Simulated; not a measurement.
# The self-interstitial O_i (4-fold void) in SnO2 (P4_2/mnm) at charge 0, part 2 of 2

One charge state (0) of a self-interstitial in SnO2 (P4_2/mnm), run in a cell of 72 host atoms with 1 O put in.

Plane-wave PAW DFT, PBEsol; relaxation and single points of a defect supercell.

So far. Step 2 (Relaxation, PBEsol): Among the atoms that came to bonding distance: O36–O73 1.49 Å (from 1.82).

## 3. Single point on the relaxed structure

Level of this step: plane-wave PAW DFT, PBEsol; single point of a neutral defect supercell on the structure relaxed with PBEsol; PAW set soft_1.

The relaxed structure is kept and the sampling changed to a 2×2×2 shifted mesh. This run also reports how far each state near the gap is spread.

The sampling is now a 2×2×2 shifted mesh.

Input file q0.point/input.yaml:

```yaml
crystal:
  checkpoint: "../q0.relax.run"
  host: checkpoint
basis:
  ecutwfc: 420
  xc_grid: 2
hamiltonian:
  xc: pbesol
  pseudopotentials: { kind: paw, paw: { folder: soft_1 }, xc_functional: pbe }
kpoints:
  mp_grid: { grid: [2, 2, 2], shift: [0.5, 0.5, 0.5] }
scf:
  occupations: { method: fermi_dirac, width: 0.01 }
  max_iter: 60
output:
  forces: true
  eigenvalues: true
  charged_corrections:
    epsilon: [4.6, 4.6, 4.91]
    static_epsilon: [13.48, 13.48, 10.41]
    defect_position: [0.25, 0.0, 0.727055]
  eigenstates: { localisation: true }
  populations: true
  band_densities: [{ bands: [v1, v1] }, { bands: [c1, c1] }]
  write_density: true
  write_potential: true
  volumetric_format: npy
  elf: true
checkpoint:
  read: "../q0.relax.run"
  write: "../q0.point.run"
  compress: false
  write_wavefunctions: false
  write_every: 100000
```

Run with:

```
$ dft run input.yaml --threads 4 --pin off --max-ram 15073MiB --backend cpu --events-out ev --progress --plain --runs-dir out
```

Numbers of over 12 decimals in the logs are rounded to 6 here.

Log:

```text
[...]
crystal.checkpoint: the structure is that of <dir>, a `relax` run, at its step 19: its result, under pbesol at a charge of 0 e; 73 atoms read, 0 with a starting moment; crystal.structure_sha256 for this input is
[...]
Crystal: 73 atoms, lattice volume = 876.309 Å³
Basis set: ecut = 420 eV, 17113 PW (Γ), exchange–correlation on 128×128×144 points (8 copies of the dense FFT grid, shifted against one another)
Bands: 388, of which v1, the nominal top of the filled ones, is band 315 counted from 1 (314 counted from 0)
Symmetry: 1 space group operations
[...]
k-points: 4 of 8 (time reversal used)
[...]
Stability of the state it starts from, as read at its close in the unpolarized treatment: not read negative (Ritz values of 1 − χ₀K, real part plus size of imaginary part, from 1.1 to 1.8, by its mixing steps under no symmetry)
[...]
iter 1 solved again at ethr=1.16e-7 eV; its pass at ethr=3.10e-3 eV (dr2=7.29e-4 eV) is discarded
[...]
SCF iter   6: F=-170274.833521 eV  HF=-170274.833521 eV  |F-HF|=2.34e-8  |Δ(HF+E_count)|=   2.19e-8  Δρ=2.54e-6  dr2=4.36e-8  ethr=1.59e-11  ⟨swp⟩=8.0  Hψ=9389  notcnv=0
SCF 1 converged in 6 iterations: F = -170274.833521 eV  dr2 = 4.36e-8
[...]
SCF converged after 6 iterations
Free energy (F): -170274.833521 eV
[...]
Internal energy: -170274.833521 eV  (E = F + TS)
E sigma→0 (E₀):  -170274.833521 eV
Fermi energy:    10.257467 eV
[...]
--- Forces (eV/Å), atoms counted from 1 ---
  atom   1  Sn    -0.00120818     0.00041930     0.00020918
  atom   2  Sn     0.00275031    -0.00226864    -0.00124509
  [... 10 atoms left out ...]
  atom  13  Sn    -0.00051030     0.00052236    -0.00263138
  atom  14  Sn     0.00019281     0.00208536     0.00096940
  atom  15  O      0.00132632     0.00208370     0.00066816
  atom  16  O     -0.00172981     0.00306346     0.00351069
  [... 12 atoms left out ...]
  atom  29  O      0.00436620    -0.00529561    -0.00101071
  [... 1 atom left out ...]
  atom  31  Sn    -0.00109429    -0.00214484     0.00419993
  [... 3 atoms left out ...]
  atom  35  O      0.00223877    -0.00115887     0.00018157
  atom  36  O      0.01216294     0.01153723     0.00805052
  [... 13 atoms left out ...]
  atom  50  Sn    -0.00456755    -0.00301644    -0.00338499
  [... 22 atoms left out ...]
  atom  73  O     -0.00752667    -0.00141715    -0.00523132
  max |Σ_I F_I| component: 8.50e-5 eV/Å
--- Band table (eV) ---
[...]
[... further k-points left out ...]
--- Löwdin populations: 73 sites ---
  site symbol       q [e]
     0     Sn     12.2839
     1     Sn     12.2852
  [... 10 atoms left out ...]
    12     Sn     12.2842
    13     Sn     12.2858
    14      O      6.7894
    15      O      6.7881
  [... 12 atoms left out ...]
    28      O      6.7952
  [... 1 atom left out ...]
    30     Sn     12.2683
  [... 3 atoms left out ...]
    34      O      6.7895
    35      O      6.4276
  [... 13 atoms left out ...]
    49     Sn     12.2601
  [... 22 atoms left out ...]
    72      O      6.4269
  spilling = 0.004895 (of n_electrons = 630.000000)
--- Band densities, each state counted as filled ---
  window                                       electrons  max residual (eV)  cut levels
  bands: [v1, v1]                               2.000000             3.1e-9           0
  bands: [c1, c1]                               2.000000             1.0e-4           0
```

It took 1.9 min on 4 threads of Arm Neoverse V2, shared host; peak memory 5.7 GiB; 7.7 min of CPU time.

The column dr2 measures how far the density is from self-consistency, as an energy; F and HF (Harris–Foulkes) agree once it is small.

Under PBEsol at a 2×2×2 shifted mesh the largest force component on this structure is 0.01 eV/Å.

From eigenstates.tsv, first k-point; energies on the run's zero. The participation number counts the atoms that a state is spread over, of 73; bands count from 0.

```
spin  band  energy (eV)  occupation  participation  largest share on  share
both   309        8.678        2.00           29.1               O39   0.09
both   310        8.710        2.00           30.4               O12   0.08
both   311        8.760        2.00           33.2               O46   0.06
both   312        9.002        2.00           41.2               O10   0.05
both   313        9.174        2.00            7.7               O73   0.28
both   314        9.204        2.00            5.1               O36   0.35
both   315       11.309        0.00           71.2              Sn13   0.02
both   316       12.769        0.00           60.7              Sn68   0.03
both   317       12.787        0.00           59.1              Sn50   0.03
both   318       12.973        0.00           71.3              Sn25   0.02
both   319       13.479        0.00           61.0              Sn61   0.03
```

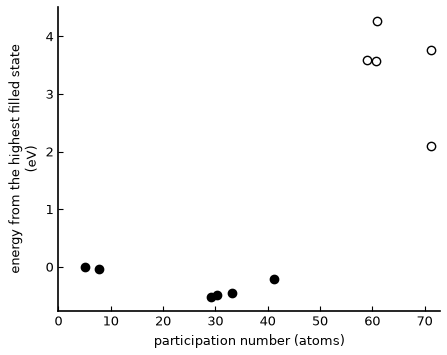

States next to the filling edge at the first k-point: energy against spread. Filled marks are occupied, open marks empty.

Under PBEsol at the first k-point of a 2×2×2 shifted mesh, the highest filled state is spread over 5 of 73 atoms, and the lowest empty one, 2.10 eV above it, is spread over 71 of 73 atoms.

Valence electrons by atom (Löwdin), nearest atoms first, with the excess over far atoms of the same element, which can also hold differences between inequivalent host sites (the log counts sites from 0):

```csv
atom,distance from the centre (Å),electrons,excess
O73,1.50,6.427,-0.368
O15,1.86,6.789,-0.006
O16,1.99,6.788,-0.007
O35,2.01,6.790,-0.006
O36,2.29,6.428,-0.368
Sn14,2.45,12.286,0.004
Sn50,2.51,12.260,-0.022
Sn13,2.61,12.284,0.002
```

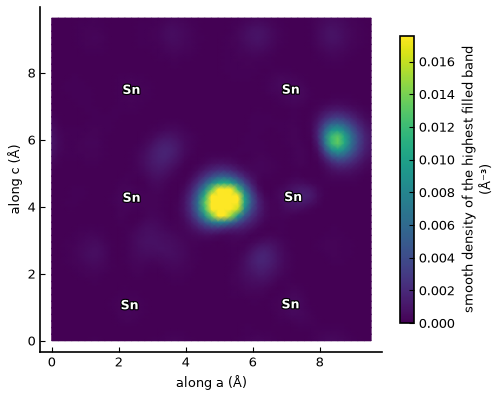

Smooth density of the highest filled band in the ac plane at fractional y = 0.000, through the centre, with atoms of Sn within 0.45 Å of it.

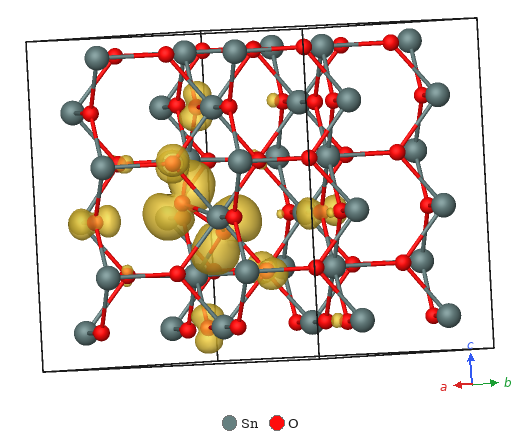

Surface of smooth density of the highest filled band = 0.021 Å⁻³, which holds about 70 % of the integral of its size.

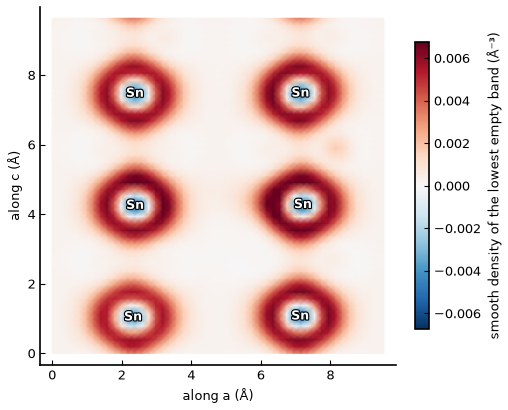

Smooth density of the lowest empty band in the ac plane at fractional y = 0.000, through the centre, with atoms of Sn within 0.45 Å of it.

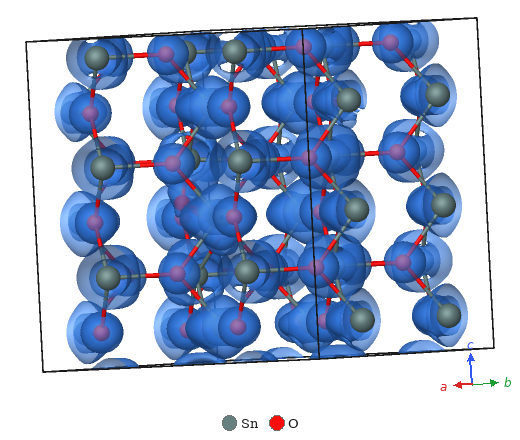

Surface of smooth density of the lowest empty band = 0.005 Å⁻³, which holds about 50 % of the integral of its size.

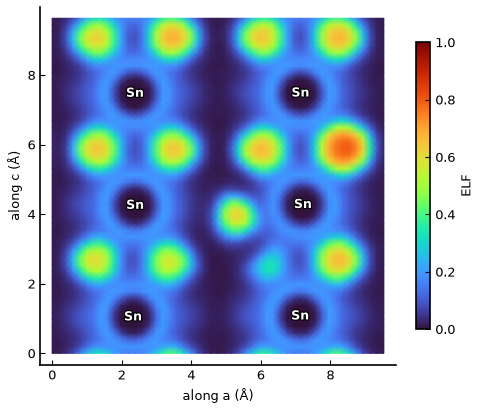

ELF in the ac plane at fractional y = 0.000, through the centre, with atoms of Sn within 0.45 Å of it. It is the smooth field of the valence electrons, not physical close to the nuclei.

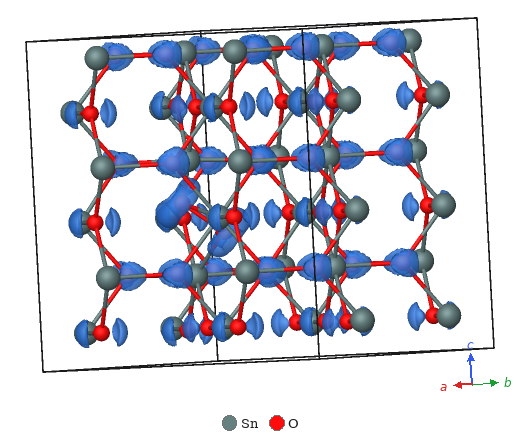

Surface of ELF = 0.83.

## 4. Outcome

| Property | Result |
| --- | --- |
| charge | 0 |
| total moment | none, the run has no spin polarisation |
| energy gained in the first finished relaxation of this state as set up | 5.30 eV, from the start as set up |
| largest displacement from the places given at the start | 1.50 Å |
| neighbours of O73 | O 1.49, Sn 2.04, Sn 2.20, O 2.49, O 2.58, Sn 2.69 Å |
| highest filled state at the first k-point | spread over 5 of 73 atoms |
| lowest empty state at the first k-point | 2.10 eV above it, spread over 71 of 73 atoms |

At charge 0 the cell relaxes by 5.30 eV from its start (a figure that depends in part on that start) in its first finished relaxation; after the last one (PBEsol) atoms stand up to 1.50 Å from the places given at the start; at the first k-point the highest filled state is spread over 5 of 73 atoms and the lowest empty one lies 2.10 eV above it. The energy fell by 5.305 eV from the randomly displaced start; against the sites as typed, O73 ends farthest off, by 1.50 Å, once the mean shift is taken out. O73 ends 1.50 Å from where it was put, so the defect's name tells the start alone. Limits: PBEsol makes the gap too small and tends to spread out bound carriers; spin–orbit coupling, which can matter with heavy atoms, is left out.

[Logs are printed without paths, hosts, clocks, repeated set-up lines and the standing remarks that a program may print on its own settings, such as how far it seeks lower states.]

[Hosts, paths, dates, database ids (printed as entryN), source tags and the programs' standing remarks are cut or masked in the printed files.]

[A defect's name tells the site on which it was built; relaxed atoms can leave that site.]

[For some hosts the program warned that the k-mesh of the response run may be too coarse for force constants and the static dielectric constant; such warnings are not shown here.]
